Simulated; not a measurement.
## Geometry relaxation, with input and output: AlN2H5ClF

System: AlN2H5ClF.
Method: RKS PBE0-D4/def2-SVP.

The input holds or restrains some coordinates. Figures and captions count atoms from 1; the log counts them from 0 in places.

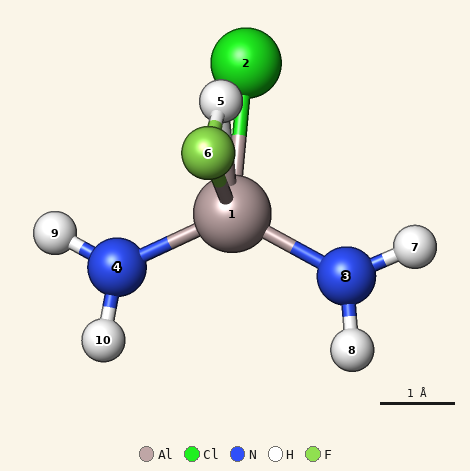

**Figure 1.** The starting structure (ball-and-stick view, seen at a tilt; atoms are numbered from 1 in the order of the input). Sticks mark near contacts. Bond lengths as drawn: Al–Cl 2.12 Å, Al–F 2.01 Å, Al–H 1.87 Å, Al–N 1.77 Å, F–H 1.03 Å and H–N 1.01 Å.

The input
```yaml
crystal:
  periodic: [false, false, false]
  atoms:
    - {symbol: Al, position_ang: [0.163400, -0.083200, 0.105800]}
    - {symbol: Cl, position_ang: [2.085500, -0.981900, 0.083500]}
    - {symbol: N, position_ang: [0.171400, 1.641400, 0.522300]}
    - {symbol: N, position_ang: [-1.171700, -1.227300, 0.342500]}
    - {symbol: H, position_ang: [1.250800, -0.500500, -1.350900]}
    - {symbol: F, position_ang: [0.461400, -0.097700, -1.878200]}
    - {symbol: H, position_ang: [0.964300, 2.263600, 0.592600]}
    - {symbol: H, position_ang: [-0.662400, 2.166800, 0.735400]}
    - {symbol: H, position_ang: [-1.142700, -2.236900, 0.310400]}
    - {symbol: H, position_ang: [-2.120000, -0.944400, 0.536600]}
basis:
  gaussian: {orbitals: def2-SVP}
hamiltonian: {xc: pbe0, dispersion: d4}
relax: {f_tol: 0.04, max_steps: 150, escape_saddle: false, constraints: [{distance: [0, 5]}, {distance: [1, 4]}, {distance: [0, 1]}, {distance: [4, 5]}]}
```

Machine: 4 threads of Arm Neoverse V1, 23 GiB of memory available, shared host.

Launch command:
```bash
dft run in.yaml --threads 4 --pin off --events-out ev --progress --plain --max-ram 9574MiB
```

What the program printed
```
Functional definition: PBE0
  name "PBE0"
  cite "Adamo & Barone, J. Chem. Phys. 110, 6158 (1999) doi:10.1063/1.478522"
  cite "Perdew, Burke & Ernzerhof, Phys. Rev. Lett. 77, 3865 (1996) doi:10.1103/PhysRevLett.77.3865"
  parent pbe
  parameter a = 0.25
  parameter kappa = 0.804
  parameter beta = 0.06672455060314922
  exchange = (1 - a)*pbe_x(kappa = kappa, mu = beta*pi^2/3) + a*exact_x
  correlation = pbe_c(beta = beta)
1066 factors; integrals over basis functions are off by at most 5.6e-4 eV
mean field evaluation 1: about -24866.6189 eV, gradient 7.7e1 eV
mean field evaluation 2: about -24855.4701 eV, gradient 1.0e2 eV
mean field evaluation 4: about -24878.2178 eV, gradient 2.4e0 eV
mean field evaluation 8: about -24878.2450 eV, gradient 1.5e-1 eV
mean field evaluation 16: about -24878.2450 eV, gradient 4.2e-5 eV
mean field -24878.24502739 eV, -914.2586416766 hartree, gradient 4.2e-5 eV, S^2 0.000000; 0 other end points of the search recorded, 0 dependent functions left out
the calculation of the forces begins
reference -24878.24505659 eV, -914.2586427494 hartree; 29, 29 occupied and 74, 74 virtual orbitals, 1066 factors
relax step   1: F+E_penalty+E_count = -24878.42271362 eV  Δ(F+E_penalty+E_count) = +0.000e0 eV  max|allowed force component| = 1.149e0 eV/Å  Δτ_max = 0.0000 Å  (25 SCF iters, accepted)
  distance Al 0 - F 5 held at 2.006308 Å   reaction = -5.5515e-2 eV/Å
  distance Cl 1 - H 4 held at 1.727997 Å   reaction = -3.6122e-1 eV/Å
  distance Al 0 - Cl 1 held at 2.121940 Å   reaction = -1.5394e0 eV/Å
  distance H 4 - F 5 held at 1.031235 Å   reaction = +9.0741e-1 eV/Å
these checks for a lower state are left out or cut short: starts, cluster_reference, orbital_swaps, neighbouring_geometries, increment
1066 factors; integrals over basis functions are off by at most 5.6e-4 eV
mean field -24878.43705606 eV, -914.2656985998 hartree, gradient 1.6e-5 eV, S^2 0.000000; 0 other end points of the search recorded, 0 dependent functions left out
[... from here on the field's lines of each further geometry are left out, up to the last ...]
relax step   2: F+E_penalty+E_count = -24878.61436578 eV  Δ(F+E_penalty+E_count) = -1.917e-1 eV  max|allowed force component| = 2.554e-1 eV/Å  Δτ_max = 0.1684 Å  (27 SCF iters, accepted)
relax step   3: F+E_penalty+E_count = -24878.63454838 eV  Δ(F+E_penalty+E_count) = -2.018e-2 eV  max|allowed force component| = 1.307e-1 eV/Å  Δτ_max = 0.0786 Å  (29 SCF iters, accepted)
relax step   4: F+E_penalty+E_count = -24878.63548679 eV  Δ(F+E_penalty+E_count) = -9.384e-4 eV  max|allowed force component| = 1.210e-1 eV/Å  Δτ_max = 0.1646 Å  (27 SCF iters, accepted)
relax step   5: F+E_penalty+E_count = -24878.63747546 eV  Δ(F+E_penalty+E_count) = -1.989e-3 eV  max|allowed force component| = 1.223e-1 eV/Å  Δτ_max = 0.0652 Å  (28 SCF iters, accepted)
relax step   6: F+E_penalty+E_count = -24878.63754038 eV  Δ(F+E_penalty+E_count) = -6.492e-5 eV  max|allowed force component| = 9.761e-2 eV/Å  Δτ_max = 0.0854 Å  (27 SCF iters, accepted)
relax step   7: F+E_penalty+E_count = -24878.63897769 eV  Δ(F+E_penalty+E_count) = -1.437e-3 eV  max|allowed force component| = 7.946e-2 eV/Å  Δτ_max = 0.0672 Å  (27 SCF iters, accepted)
relax step   8: F+E_penalty+E_count = -24878.63917925 eV  Δ(F+E_penalty+E_count) = -2.016e-4 eV  max|allowed force component| = 6.655e-2 eV/Å  Δτ_max = 0.0084 Å  (24 SCF iters, accepted)
the calculation of the forces begins
reference -24878.46222458 eV, -914.2666235258 hartree; 29, 29 occupied and 74, 74 virtual orbitals, 1066 factors
relax step   9: F+E_penalty+E_count = -24878.63932081 eV  Δ(F+E_penalty+E_count) = -1.416e-4 eV  max|allowed force component| = 1.982e-2 eV/Å  Δτ_max = 0.0066 Å  (23 SCF iters, accepted)
```

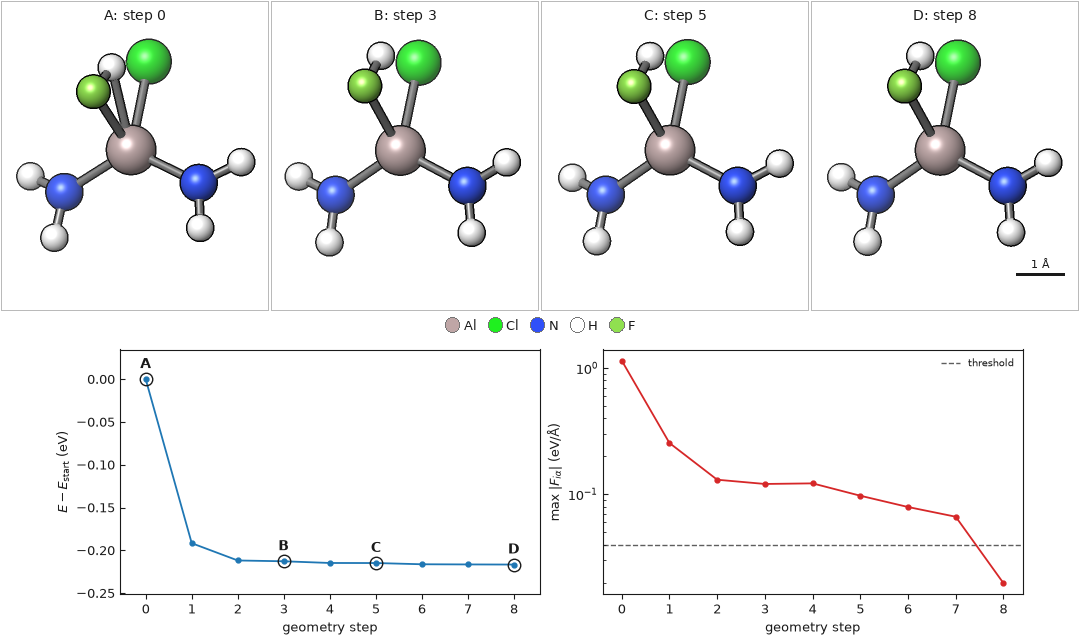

**Figure 2.** Frames of the restrained relaxation (ball-and-stick view, seen at a tilt) above the curves, on which the letters mark them (the first geometry is step 0 here and step 1 in the log).

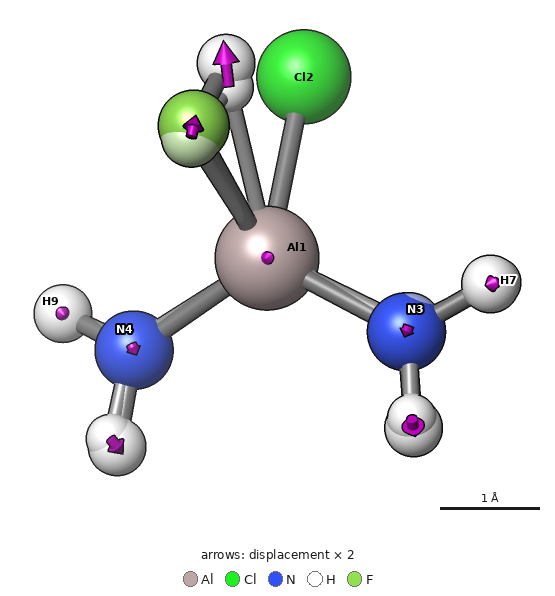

**Figure 3.** Start (faint) and end (solid) with the displacements as pink arrows, magnified 2 times (ball-and-stick view, seen at a tilt). The two geometries are laid on each other by the best rigid fit. The atom that moves furthest after the best rigid fit is H5 (0.24 Å). Largest moves by element: H 0.24 Å, F 0.13 Å, N 0.07 Å, Al 0.05 Å, Cl 0.04 Å. Among the contacts that change: Al1–H5 1.865 → 2.094 Å, Al1–N3 1.774 → 1.770 Å. Among the angles that change: Al1–F6–H5 67.1° → 80.2°, Cl2–Al1–F6 81.5° → 77.4°, N3–Al1–F6 103.8° → 107.8°. Over 8 geometry steps the energy falls by 0.217 eV. Largest force component: 1.1 eV/Å at the start, 0.02 eV/Å at the end. (Atoms are counted from 1 in the order of the input.)

```
  distance Al 0 - F 5 held at 2.006308 Å   reaction = -7.2205e-3 eV/Å
  distance Cl 1 - H 4 held at 1.727997 Å   reaction = -6.3771e-1 eV/Å
  distance Al 0 - Cl 1 held at 2.121940 Å   reaction = -1.5101e0 eV/Å
  distance H 4 - F 5 held at 1.031235 Å   reaction = +6.5972e-1 eV/Å
1066 factors; integrals over basis functions are off by at most 5.6e-4 eV
mean field -24878.46219540 eV, -914.2666224538 hartree, gradient 1.5e-5 eV, S^2 0.000000; 1 other end points of the search recorded, 0 dependent functions left out
the calculation of the forces begins
reference -24878.46222458 eV, -914.2666235258 hartree; 29, 29 occupied and 74, 74 virtual orbitals, 1066 factors
Total energy: -24878.63934998 eV, -914.2731327645 hartree
Atom 0 at     0.135501    -0.067281     0.066461 Å, force    -1.367315     0.647514     0.009396 eV/Å
Atom 1 at     2.054635    -0.972561     0.062138 Å, force     1.592451    -0.796095     0.574293 eV/Å
Atom 2 at     0.110442     1.635210     0.550184 Å, force    -0.004508    -0.019819    -0.005208 eV/Å
Atom 3 at    -1.207827    -1.178796     0.371868 Å, force     0.005143     0.012854     0.000104 eV/Å
Atom 4 at     1.429479    -0.576914    -1.499469 Å, force    -0.773608     0.429709    -0.823424 eV/Å
Atom 5 at     0.578291    -0.144139    -1.888865 Å, force     0.544525    -0.279277     0.241175 eV/Å
Atom 6 at     0.909684     2.255925     0.535973 Å, force     0.007388     0.009410    -0.002192 eV/Å
Atom 7 at    -0.708308     2.135678     0.872255 Å, force    -0.002853     0.005438     0.005672 eV/Å
Atom 8 at    -1.158081    -2.186479     0.290192 Å, force     0.000928    -0.004634     0.002855 eV/Å
Atom 9 at    -2.143817    -0.900744     0.639265 Å, force    -0.002151    -0.005100    -0.002671 eV/Å
Dipole moment:    -0.125706     0.059632    -0.023227 e Å
```

Trajectory as extended XYZ (Å, eV, eV/Å), 9 frames, from step=1 to step=9
```
10
Properties=species:S:1:pos:R:3:forces:R:3 step=1 energy=-24878.42271
Al    0.1634   -0.0832    0.1058   -1.8756   0.8485   0.5077
Cl    2.0855   -0.9819    0.0835    1.1030  -0.5280   0.1813
N     0.1714    1.6414    0.5223   -0.0683  -0.1857   0.1106
N    -1.1717   -1.2273    0.3425    0.0857   0.1504   0.1324
H     1.2508   -0.5005   -1.3509    0.1105   0.0685  -1.9124
F     0.4614   -0.0977   -1.8782    0.7422  -0.4057   0.9245
H     0.9643    2.2636    0.5926    0.1768  -0.0933  -0.0270
H    -0.6624    2.1668    0.7354   -0.2430   0.0848   0.0534
H    -1.1427   -2.2369    0.3104    0.1858  -0.0640  -0.0243
H    -2.1200   -0.9444    0.5366   -0.2170   0.1245   0.0539
10
Properties=species:S:1:pos:R:3:forces:R:3 step=2 energy=-24878.61437
Al    0.1436   -0.0727    0.0870   -1.3692   0.6382   0.0794
Cl    2.0659   -0.9705    0.0474    1.4521  -0.7080   0.4397
N     0.1438    1.6359    0.5518   -0.1551   0.0246   0.0676
N    -1.1867   -1.2057    0.3733   -0.1241   0.0931   0.0714
H     1.3602   -0.5443   -1.4712   -0.6063   0.3522  -1.0788
F     0.5147   -0.1222   -1.8840    0.6579  -0.3358   0.4354
H     0.9436    2.2503    0.6330    0.0785  -0.0821  -0.0363
H    -0.6971    2.1631    0.7533   -0.0302  -0.0009   0.0256
H    -1.1476   -2.2165    0.3534    0.1152  -0.0018  -0.0306
H    -2.1403   -0.9175    0.5561   -0.0188   0.0207   0.0266
10
Properties=species:S:1:pos:R:3:forces:R:3 step=3 energy=-24878.63455
Al    0.1368   -0.0684    0.0699   -1.2493   0.5856   0.0019
Cl    2.0589   -0.9666    0.0351    1.6182  -0.7961   0.6023
N     0.1222    1.6314    0.5618   -0.1212   0.0667   0.0214
N    -1.1977   -1.1873    0.3843   -0.1307   0.0487   0.0198
H     1.4177   -0.5682   -1.5192   -0.8344   0.4403  -0.7862
F     0.5558   -0.1409   -1.8908    0.5507  -0.2685   0.1756
H     0.9252    2.2442    0.6264    0.0264  -0.0406  -0.0299
H    -0.7186    2.1502    0.7895    0.0453  -0.0222   0.0106
H    -1.1542   -2.1979    0.3491    0.0501   0.0077  -0.0263
H    -2.1461   -0.8965    0.5939    0.0451  -0.0215   0.0108
10
Properties=species:S:1:pos:R:3:forces:R:3 step=4 energy=-24878.63549
Al    0.1399   -0.0707    0.0812   -1.3770   0.6508  -0.0756
Cl    2.0607   -0.9723    0.0832    1.6128  -0.7940   0.5767
N     0.1073    1.6366    0.5438   -0.0121  -0.1201  -0.0009
N    -1.2111   -1.1770    0.3653    0.0863   0.0816   0.0126
H     1.4413   -0.5810   -1.4818   -0.7819   0.4180  -0.8193
F     0.5872   -0.1555   -1.8728    0.5580  -0.2746   0.2404
H     0.8869    2.2740    0.4691    0.1020   0.0716   0.0089
H    -0.6995    2.1238    0.9070   -0.0937   0.0536   0.0307
H    -1.1916   -2.1723    0.1960    0.0093  -0.1210  -0.0005
H    -2.1212   -0.9057    0.7091   -0.1037   0.0341   0.0271
10
Properties=species:S:1:pos:R:3:forces:R:3 step=5 energy=-24878.63747
Al    0.1430   -0.0709    0.0631   -1.5440   0.7214   0.0965
Cl    2.0624   -0.9756    0.0652    1.5711  -0.7776   0.5626
N     0.1054    1.6360    0.5522    0.0566  -0.1084  -0.0509
N    -1.2120   -1.1761    0.3731    0.1223   0.0357  -0.0392
H     1.4391   -0.5794   -1.4970   -0.7532   0.4122  -0.8391
F     0.5881   -0.1510   -1.8915    0.5404  -0.2740   0.2763
H     0.9000    2.2635    0.5228   -0.0186  -0.0110   0.0063
H    -0.7129    2.1344    0.8800    0.0072  -0.0267  -0.0107
H    -1.1748   -2.1817    0.2583   -0.0029   0.0160   0.0094
H    -2.1384   -0.8993    0.6739    0.0212   0.0123  -0.0112
10
Properties=species:S:1:pos:R:3:forces:R:3 step=6 energy=-24878.63754
Al    0.1359   -0.0676    0.0628   -1.3416   0.6269   0.0337
Cl    2.0566   -0.9694    0.0451    1.5901  -0.7840   0.5802
N     0.1143    1.6330    0.5541    0.0446   0.0527  -0.0003
N    -1.2039   -1.1814    0.3765   -0.0273  -0.0612  -0.0032
H     1.4216   -0.5692   -1.5114   -0.7928   0.4231  -0.8256
F     0.5651   -0.1424   -1.8957    0.5542  -0.2721   0.2326
H     0.9244    2.2414    0.6016   -0.0745  -0.0595  -0.0202
H    -0.7180    2.1458    0.8190    0.0229   0.0029   0.0097
H    -1.1484   -2.1934    0.3361   -0.0006   0.0976  -0.0097
H    -2.1474   -0.8969    0.6118    0.0250  -0.0264   0.0029
10
Properties=species:S:1:pos:R:3:forces:R:3 step=7 energy=-24878.63898
Al    0.1347   -0.0672    0.0655   -1.3624   0.6413   0.0103
Cl    2.0549   -0.9704    0.0647    1.5941  -0.7905   0.5693
N     0.1098    1.6346    0.5501    0.0173   0.0639   0.0097
N    -1.2081   -1.1784    0.3720   -0.0231  -0.0405   0.0008
H     1.4308   -0.5761   -1.4977   -0.7683   0.4196  -0.8260
F     0.5787   -0.1472   -1.8894    0.5433  -0.2743   0.2472
H     0.9123    2.2545    0.5368   -0.0795  -0.0400   0.0070
H    -0.7117    2.1363    0.8677    0.0615  -0.0152  -0.0169
H    -1.1606   -2.1865    0.2770   -0.0154   0.0632   0.0129
H    -2.1408   -0.8999    0.6532    0.0325  -0.0276  -0.0143
10
Properties=species:S:1:pos:R:3:forces:R:3 step=8 energy=-24878.63918
Al    0.1349   -0.0671    0.0651   -1.3681   0.6400   0.0167
Cl    2.0545   -0.9715    0.0627    1.5957  -0.7894   0.5723
N     0.1106    1.6351    0.5505   -0.0294  -0.0665  -0.0167
N    -1.2077   -1.1790    0.3728    0.0073   0.0490  -0.0014
H     1.4314   -0.5744   -1.4993   -0.7754   0.4144  -0.8229
F     0.5778   -0.1475   -1.8901    0.5457  -0.2649   0.2438
H     0.9097    2.2542    0.5396    0.0499   0.0412  -0.0018
H    -0.7090    2.1363    0.8678   -0.0218   0.0179   0.0118
H    -1.1601   -2.1856    0.2853    0.0019  -0.0360  -0.0005
H    -2.1420   -0.9005    0.6456   -0.0057  -0.0056  -0.0010
10
Properties=species:S:1:pos:R:3:forces:R:3 step=9 energy=-24878.63932
Al    0.1355   -0.0673    0.0665   -1.3673   0.6475   0.0094
Cl    2.0546   -0.9726    0.0621    1.5925  -0.7961   0.5743
N     0.1104    1.6352    0.5502   -0.0045  -0.0198  -0.0052
N    -1.2078   -1.1788    0.3719    0.0051   0.0129   0.0001
H     1.4295   -0.5769   -1.4995   -0.7736   0.4297  -0.8234
F     0.5783   -0.1441   -1.8889    0.5445  -0.2793   0.2412
H     0.9097    2.2559    0.5360    0.0074   0.0094  -0.0022
H    -0.7083    2.1357    0.8723   -0.0029   0.0054   0.0057
H    -1.1581   -2.1865    0.2902    0.0009  -0.0046   0.0029
H    -2.1438   -0.9007    0.6393   -0.0022  -0.0051  -0.0027
```

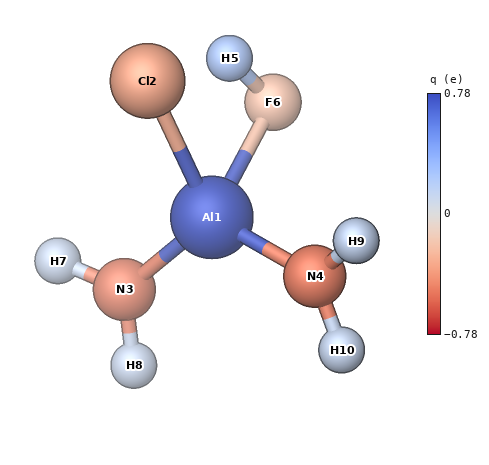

**Figure 4.** Mulliken charges, as the colour of each atom (ball-and-stick view, seen at a tilt; atoms are numbered from 1 in the order of the input). By element: Al +0.74, Cl −0.33, N −0.49, H +0.13 to +0.28 and F −0.24 e.

Summary

| quantity | value |
| --- | --- |
| outcome | converged under the restraints of the input |
| total energy | −24878.6393 eV |
| mean-field energy | −24878.4622 eV |
| dispersion energy | −0.1771 eV |
| SCF solution under orbital rotations | stable |
| largest force (length of the vector) at the end, held atoms and coordinates included | 1.871 eV/Å |
| dipole moment | 0.68 D |
| wall time | 16 s (CPU time 56 s) |
| peak memory | 0.23 GiB |
